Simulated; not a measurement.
**SbAs: Wannier-function calculation**

SbAs (R-3m, 2 atoms in the cell), computed with maximally localised Wannier functions of PBE bands, plane waves, PAW, no spin polarisation.

The structure derives from an entry of the Crystallography Open Database. The geometry comes from this level: r2SCAN. It belongs to a series of runs on one base structure; here: all s p, disentangled.

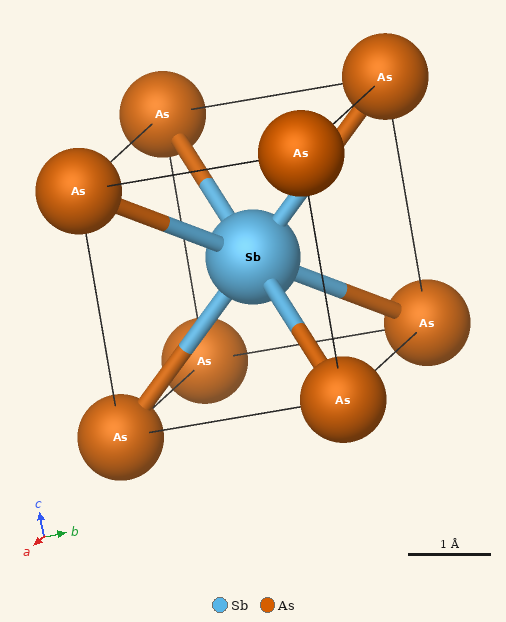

Figure 1. The structure as given in the input (ball-and-stick view of the reduced cell, seen slightly off an axis). An atom can appear more than once, as a periodic image. Near neighbours in the periodic cell (some may lie outside the picture): Sb has 6 As at 2.90 Å; As has 6 Sb at 2.90 Å.

Key numbers:

| quantity | value |
| --- | --- |
| outcome | converged |
| space group (tolerance 0.01 Å) | R-3m (166) |
| electrons treated | 30 |
| free energy | −11340.5010 eV |
| total spread of the Wannier functions | 13.649 Å² |
| Fermi energy | 11.079 eV |
| band gap | none (metallic) |
| hardware | 4 threads of Arm Neoverse V2, 24 GiB of memory available, shared host |
| wall time | 5.9 s (CPU time 20 s) |
| peak memory | 0.46 GiB |

Notes:

Warnings of the run: the eigensolver left some states unconverged.

Input file:
```yaml
crystal:
  lattice:
    - [2.0430915049, 1.1795794303, 3.383310098]
    - [-2.0430915049, 1.1795794303, 3.383310098]
    - [0.0, -2.3591588607, 3.383310098]
  atoms:
    - { symbol: Sb, position: [0.5, 0.5, 0.5] }
    - { symbol: As, position: [0.0, 0.0, 0.0] }
kpoints:
  mp_grid: { grid: [6, 6, 6] }
  band_path:
    path:
      - [[0.0, 0.0, 0.0], [0.5, 0.5, 0.5], [0.7522970503504, 0.2477029496496, 0.5]]
      - [[0.5, -0.2477029496496, 0.2477029496496], [0.5, 1.190675948109e-16, 1.30491054288e-17], [0.0, 0.0, 0.0], [0.3738514748248, -0.3738514748248, -1.865145127498e-17]]
      - [[0.6261485251752, 1.783529520053e-16, 0.3738514748248], [0.5, 1.076739590839e-16, 0.5], [0.0, 0.0, 0.0]]
    npoints: 10
hamiltonian:
  xc: pbe
scf:
  occupations: { method: fermi_dirac, width: 0.02 }
  n_extra_bands: 8
output:
  forces: false
  stress: false
  eigenvalues: true
  wannier:
    kmesh: [6, 6, 6]
    projections:
      - { species: As, l: s, shell: 4 }
      - { species: As, l: p, shell: 4 }
      - { species: Sb, l: s, shell: 5 }
      - { species: Sb, l: p, shell: 5 }
    minimise: true
    write_hr: true
    conv_tol: 1.0e-08
    max_iter: 3000
    disentanglement: { window: [-14.84, 27.16], frozen_window: [3.16, 12.66] }
  write_density: true
  write_potential: true
  elf: true
  volumetric_format: npy
```

File wannier.win:
```
! dft wannier90 interface
! projections by site (counted from 0) and shell: 1 4S, 1 4P, 0 5S, 0 5P
! states of the run's bands (counted from 1): 1-28
num_bands = 28
num_wann  = 8
num_iter  = 2000
conv_tol = 1e-8
conv_window = 5
dis_win_min = -14.84
dis_win_max = 27.16
dis_froz_min = 3.16
dis_froz_max = 12.66
dis_num_iter = 10000
guiding_centres = true
write_hr = true

begin unit_cell_cart
Ang
        2.043091504900243       1.1795794303165263        3.383310098005811
       -2.043091504900243       1.1795794303165263        3.383310098005811
                      0.0      -2.3591588606830527       3.3833100979883786
end unit_cell_cart

begin atoms_frac
Sb                       0.5                      0.5                      0.5
As                       0.0                      0.0                      0.0
end atoms_frac

mp_grid = 6 6 6
```

Launched with:
```bash
dft run input.yaml --threads 4 --pin off --max-ram 3686MiB --backend cpu --events-out ev --progress --plain --runs-dir out
```

Log:
```
scf.n_extra_bands = 8 over 15 filled bands (N_el = 30.0): the run solves 23 bands
Engine: dft, aarch64-unknown-linux-gnu
Pseudopotentials: kind: paw
Pseudopotential: Sb, paw, valence charge 15, recommended cutoff 420 eV (normal), Sb.paw
Pseudopotential: As, paw, valence charge 15, recommended cutoff 420 eV (normal), As.paw
Functional definition: PBE
  parameter kappa = 0.804
  parameter beta = 0.06672455060314922
  exchange = pbe_x(kappa = kappa, mu = beta*pi^2/3)
  correlation = pbe_c(beta = beta)
Crystal: 2 atoms, lattice volume = 48.922 Å³
Basis set: ecut = 420 eV, 941 PW (Γ)
Bands: 23, of which v1, the nominal top of the filled ones, is band 15 counted from 1 (14 counted from 0)
Symmetry: 12 space group operations
Space group: R-3m (ITA 166), of the structure as read, at distance tolerance 3.7e-5 Å
k-points: 32 of 216
Non-local potential: Sb, projectors of the file, l = 0: 2, l = 1: 2, l = 2: 2, l = 3: 2
Non-local potential: As, projectors of the file, l = 0: 2, l = 1: 2, l = 2: 3, l = 3: 1
PAW form: soft (Blöchl's): semilocal exchange-correlation on the pseudo side does not see the compensation charge
PAW one-centre angular grid: Sb, 590 points (default); XC on 64 Gauss nodes
PAW one-centre angular grid: As, 590 points (default); XC on 64 Gauss nodes
Initial density: superposition of atomic densities (neutral atoms: chi_scale 0, normalization atom), corrected by the library's trained network
Initial wavefunctions: pseudopotential atomic-orbital guess
Functional: x = pbe(κ = 0.804, μ = 0.2195149727645171), c = pbe(β = 0.06672455060314922)
SCF iter   1: F=—  HF=-11340.501857 eV  |F-HF|=—  |Δ(HF+E_count)|=         —  Δρ=1.22e-3  dr2=7.83e-4  ethr=1.77e-3  ⟨swp⟩=6.3  Hψ=3720  notcnv=0
preconditioner: auto → none  [insulator: Δε(μ)=0.210 eV  Ē_g=12.763 eV  σ=0.020 eV  W_gap=0.67  n_scr=14 (ndim 8)  ℏωp=16.8 eV  f_vac=0.001  D(μ)=1.31/eV (n_scr^D=14)  ε∞_Penn≈2.7]
SCF iter   2: F=—  HF=-11340.501031 eV  |F-HF|=—  |Δ(HF+E_count)|=   8.25e-4  Δρ=6.58e-4  dr2=2.82e-4  ethr=2.61e-6  ⟨swp⟩=2.2  Hψ=1445  notcnv=0  defer=54
SCF iter   3: F=—  HF=-11340.501039 eV  |F-HF|=—  |Δ(HF+E_count)|=   7.53e-6  Δρ=2.55e-4  dr2=3.88e-5  ethr=9.41e-7  ⟨swp⟩=2.1  Hψ=983  notcnv=0  defer=54
SCF iter   4: F=—  HF=-11340.501043 eV  |F-HF|=—  |Δ(HF+E_count)|=   4.20e-6  Δρ=9.30e-5  dr2=2.63e-6  ethr=1.29e-7  ⟨swp⟩=2.0  Hψ=781  notcnv=0  defer=54
SCF iter   5: F=—  HF=-11340.501042 eV  |F-HF|=—  |Δ(HF+E_count)|=   1.30e-6  Δρ=2.32e-5  dr2=1.43e-7  ethr=8.76e-9  ⟨swp⟩=2.0  Hψ=971  notcnv=0  defer=54
SCF iter   6: F=-11340.501042 eV  HF=-11340.501042 eV  |F-HF|=9.95e-9  |Δ(HF+E_count)|=   3.49e-8  Δρ=4.14e-6  dr2=6.32e-9  ethr=3.33e-10  ⟨swp⟩=7.1  Hψ=2988  notcnv=0
SCF 1 converged in 6 iterations: F = -11340.501042 eV  dr2 = 6.32e-9
  greatest PAW one-centre occupation: 0.999 electrons in one spin orbital (limit 2), on the As atom at site 1 (counted from 0), in its partial waves of l = 2
```

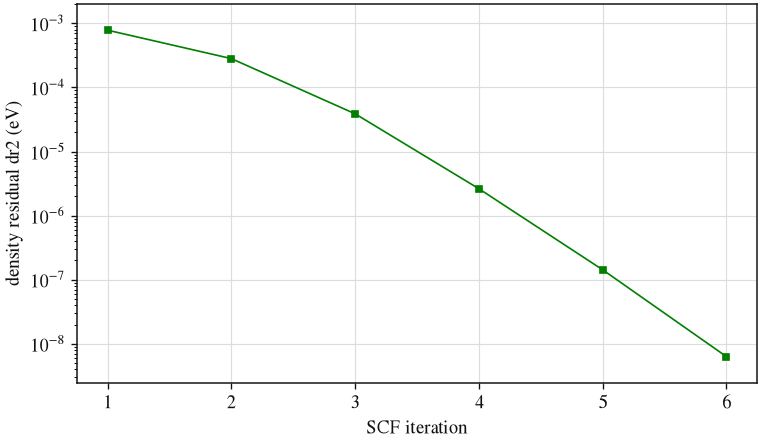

Figure 2. Convergence of the self-consistent field: density residual dr2 against the SCF iteration. The residual falls at every step.

```
NSCF: frozen V_eff on 73 k-points
NSCF: frozen V_eff on 35 k-points
the Wannier pass solved 35 of the 216 points of its mesh, and has the states at the others by symmetry: states obtained by the crystal's operations at points that were solved too leave a residual of 1.84e-13 eV (read by the count's bands and the next), within 8.33e-6 eV
NSCF: frozen V_eff on 35 k-points
the Wannier pass solved 35 of the 216 points of its mesh, and has the states at the others by symmetry: states obtained by the crystal's operations at points that were solved too leave a residual of 4.80e-13 eV (read by the count's bands and the next), within 8.33e-6 eV
NSCF: frozen V_eff on 35 k-points
the Wannier pass solved 35 of the 216 points of its mesh, and has the states at the others by symmetry: states obtained by the crystal's operations at points that were solved too leave a residual of 5.24e-13 eV (read by the count's bands and the next), within 8.33e-6 eV
SCF converged after 6 iterations
Free energy (F): -11340.501042 eV
Harris-Foulkes:  -11340.501042 eV  (|F-HF|=9.95e-9)
Internal energy: -11340.499410 eV  (E = F + TS)
E sigma→0 (E₀):  -11340.500226 eV
Entropy (-TS):   -0.001632 eV (-0.816 meV/atom)
Fermi energy:    11.079037 eV
--- Per-component energies (eV) ---
  E_band       = -379.907824
  E_kinetic    = 309.406996
  E_local      = -3149.579200  (includes V_loc(G=0)·N_el)
  E_nonlocal   = -308.895031
  E_hartree    = 1602.779545
  E_xc         = -217.905605
  E_vxc        = -175.789755  (∫ρ·V_xc dr)
  E_paw        = -6409.512686  (= ΣΔE_a)
  E_vpaw       = -260.615155  (= ΣTr[D̂ρ^β])
  E_aug_tail   = 0.000007  (compensation charges beyond the density's cutoff)
  E_ewald      = -3166.793436
  E_smearing   = -0.001632  (= −TS)
  E_closure    = -0.000000  (closes the sum)
  Σ components = -11340.501042   (vs F -11340.501042, Δ=0.00e0)
--- Band table (eV; the first three rows and the last of 32) ---
  k-point 0: bands = ["-24.7623", "-24.7623", "-24.7593", "-24.7550", "-24.7550", "-18.4465", "-18.4448", "-18.4448", "-18.4437", "-18.4437", "-2.7770", "6.0400", "9.0025", "9.1769", "9.1769", "14.6285", "14.6285", "14.6943", "16.1528", "16.3545", "16.3545", "18.7590", "18.7590"]
  k-point 1: bands = ["-24.7621", "-24.7621", "-24.7591", "-24.7549", "-24.7548", "-18.4462", "-18.4457", "-18.4441", "-18.4439", "-18.4421", "-2.4426", "4.6920", "9.0893", "9.2290", "9.8432", "13.3658", "13.3798", "13.6358", "16.2962", "16.8448", "17.0389", "20.6268", "20.6635"]
  k-point 2: bands = ["-24.7619", "-24.7617", "-24.7587", "-24.7548", "-24.7542", "-18.4483", "-18.4482", "-18.4434", "-18.4409", "-18.4385", "-1.4680", "2.4417", "9.3942", "9.4989", "10.4392", "11.6223", "11.6505", "12.2603", "17.6859", "18.7025", "18.9157", "23.2234", "24.0910"]
  k-point 31: bands = ["-24.7612", "-24.7612", "-24.7588", "-24.7546", "-24.7546", "-18.4485", "-18.4485", "-18.4447", "-18.4385", "-18.4385", "-0.3590", "0.7294", "9.9904", "9.9904", "10.7338", "10.7338", "10.8384", "11.7115", "19.9743", "20.8666", "21.2462", "21.2462", "21.8863"]
Wannier search: line search 1 of at most 3000: gauge-dependent spread (as the search counts it) 4.9905802 Å², largest recent change 1.1e0 Å² and fall left 1.1e-3 Å² against conv_tol 1.0e-8 Å², 0 stops escaped
```

File rho_z.tsv:
```
# z_ang	rho[e/angstrom^3]
# format = dft-planar-average/11
# lattice	2.043091505	1.179579430	3.383310098
# lattice	-2.043091505	1.179579430	3.383310098
# lattice	0.000000000	-2.359158861	3.383310098
# sites	2
# site	51	0.000000000	-0.000000000	5.074965147
# site	33	0.000000000	0.000000000	0.000000000
0.000000	1.227195e0
0.137487	1.142916e0
0.274974	9.316639e-1
0.412461	6.854252e-1
0.549948	4.830064e-1
0.687435	3.544714e-1
0.824922	2.901877e-1
0.962409	2.682803e-1
1.099896	2.739466e-1
1.237383	3.056120e-1
1.374870	3.730235e-1
1.512357	4.884869e-1
1.649844	6.514477e-1
1.787332	8.340791e-1
1.924819	9.822437e-1
2.062306	1.039692e0
2.199793	9.822437e-1
2.337280	8.340791e-1
2.474767	6.514477e-1
2.612254	4.884869e-1
2.749741	3.730235e-1
2.887228	3.056120e-1
3.024715	2.739466e-1
3.162202	2.682803e-1
3.299689	2.901877e-1
3.437176	3.544714e-1
3.574663	4.830064e-1
3.712150	6.854252e-1
3.849637	9.316639e-1
3.987124	1.142916e0
```

File v_z.tsv:
```
# z_ang	v_es[eV]	v_tot[eV]
# format = dft-planar-average/11
# xc	pbe
# density_cutoff_ev	1680
# datasets	Sb=:simpson_from_first_knot:soft	As=:simpson_from_first_knot:soft
# lattice	2.043091505	1.179579430	3.383310098
# lattice	-2.043091505	1.179579430	3.383310098
# lattice	0.000000000	-2.359158861	3.383310098
# sites	2
# site	51	0.000000000	-0.000000000	5.074965147
# site	33	0.000000000	0.000000000	0.000000000
0.000000	9.919858e0	-2.179336e-1
0.137487	9.800583e0	-3.265148e-1
0.274974	9.473179e0	-6.173315e-1
0.412461	9.020258e0	-1.003672e0
0.549948	8.551026e0	-1.381456e0
0.687435	8.145656e0	-1.696928e0
0.824922	7.828914e0	-1.966074e0
0.962409	7.587277e0	-2.212428e0
1.099896	7.353336e0	-2.493193e0
1.237383	7.029940e0	-2.916385e0
1.374870	6.594991e0	-3.507314e0
1.512357	6.147752e0	-4.137763e0
1.649844	5.777233e0	-4.682065e0
1.787332	5.504480e0	-5.091352e0
1.924819	5.339026e0	-5.341690e0
2.062306	5.283428e0	-5.426042e0
2.199793	5.339026e0	-5.341690e0
2.337280	5.504480e0	-5.091352e0
2.474767	5.777233e0	-4.682065e0
2.612254	6.147752e0	-4.137763e0
2.749741	6.594991e0	-3.507314e0
2.887228	7.029940e0	-2.916385e0
3.024715	7.353336e0	-2.493193e0
3.162202	7.587277e0	-2.212428e0
3.299689	7.828914e0	-1.966074e0
3.437176	8.145656e0	-1.696928e0
3.574663	8.551026e0	-1.381456e0
3.712150	9.020258e0	-1.003672e0
3.849637	9.473179e0	-6.173315e-1
3.987124	9.800583e0	-3.265148e-1
```

File wannier.spreads.toml:
```
omega_i_ang2 = 11.034511364750074
omega_d_ang2 = 0.0005515658825629013
omega_od_ang2 = 2.613647102963536
omega_total_ang2 = 13.648710033596172
least_projectability = 0.9515562681930521
b_vectors_match_mmn = true
n_iter = 36
converged = true
rejected_fitted_steps = 0
dis_converged = true
dis_n_iter = 82
dis_n_moved = 0
dis_level_miss = 0.016267350919375194

[[wannier]]
r = [-0.0000037656191920883965, -0.5058624423517544, 0.17815684005605872]
spread = 1.544736692277557

[[wannier]]
r = [-0.4380893898235206, 0.2529349898887822, 0.1781520449658727]
spread = 1.5447369811657468

[[wannier]]
r = [0.4380909197487063, 0.2529294828736876, 0.17815551034691354]
spread = 1.5447374179118598

[[wannier]]
r = [0.0000022438525289690468, -0.000002025467152309252, -0.534424253443447]
spread = 1.547387172088927

[[wannier]]
r = [0.0000019036130007328336, -0.0000008286898303576651, 4.477846509907508]
spread = 1.8667028335739886

[[wannier]]
r = [0.49016376408085877, 0.28299324088539873, 5.274007805172673]
spread = 1.8668026553030153

[[wannier]]
r = [-0.000003815355953736821, -0.5659908669736876, 5.274007177524459]
spread = 1.8668031260324156

[[wannier]]
r = [-0.49016186463612293, 0.28299844854884176, 5.2740044872921965]
spread = 1.8668031552436837

[[curvature_check]]
after_line_search = 13
omega_tilde_before_ang2 = 4.985302597686357
krylov_steps = 70
lowest_ritz_value_ang2 = -2.838590763908969
residual_ang2 = 7.843883105386612e-18
settled = true
first_negative_step = 3
curvature_along_ang2 = -3.129389563278367
angle_rad = 1.2262072923521918
omega_tilde_after_ang2 = 2.775811786651128
outcome = "escaped"

[[curvature_check]]
after_line_search = 36
omega_tilde_before_ang2 = 2.614198668846099
krylov_steps = 48
lowest_ritz_value_ang2 = 0.01231912100717724
residual_ang2 = 9.253626326308044e-11
settled = true
outcome = "no-negative-curvature"
```

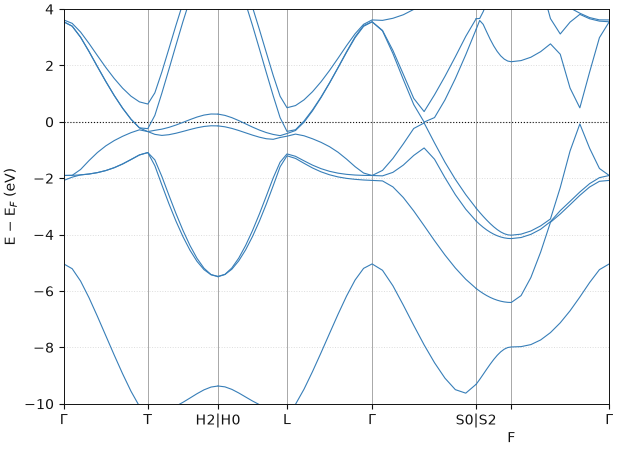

Figure 3. Band structure along Γ–T–H2|H0–L–Γ–S0|S2–F–Γ, with energies from the Fermi level. Bands cross the Fermi level: a metal at this level of theory.

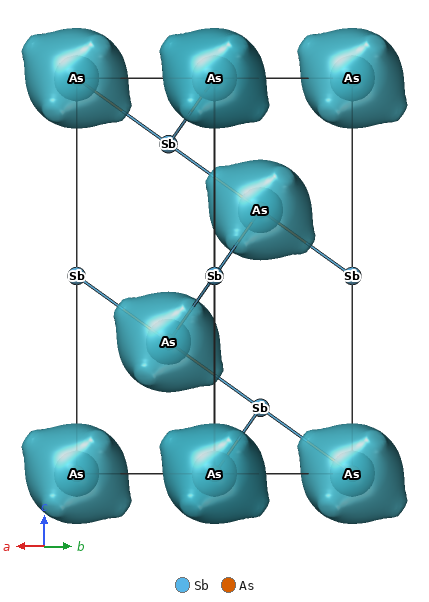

Figure 4. Isosurface of the electron localisation function at 0.5 (cyan), seen along [110]. Core shells and regions of very low density are left out. Sticks mark near contacts. The outline is the cell set on symmetry axes. Profiles from the grid: Sb–As (2.90 Å): the ELF is about 0.55 at the midpoint. Core electrons are frozen (PAW), so the fields are smoothed inside the atomic spheres.

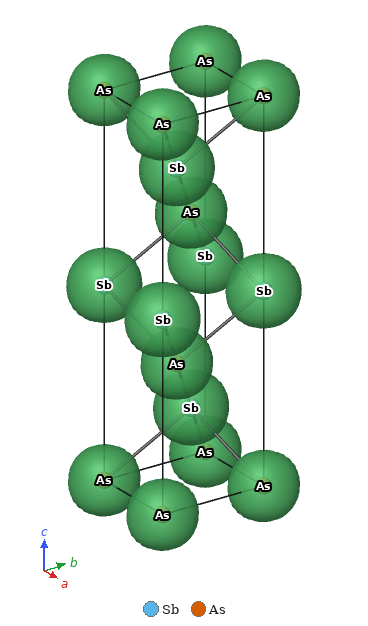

Figure 5. Isosurface of the valence electron density at 0.6 e/Å³ (green), seen slightly off an axis. Sticks mark near contacts. The outline is the cell set on symmetry axes. At this value the density breaks into separate islands; it holds about 75 % of the electrons treated as valence (semicore included). It is pinched off along the Sb–As (2.90 Å) contacts. On the grid the lowest density along these lines, outside the cores, is 0.29 e/Å³ (Sb–As, 2.90 Å).
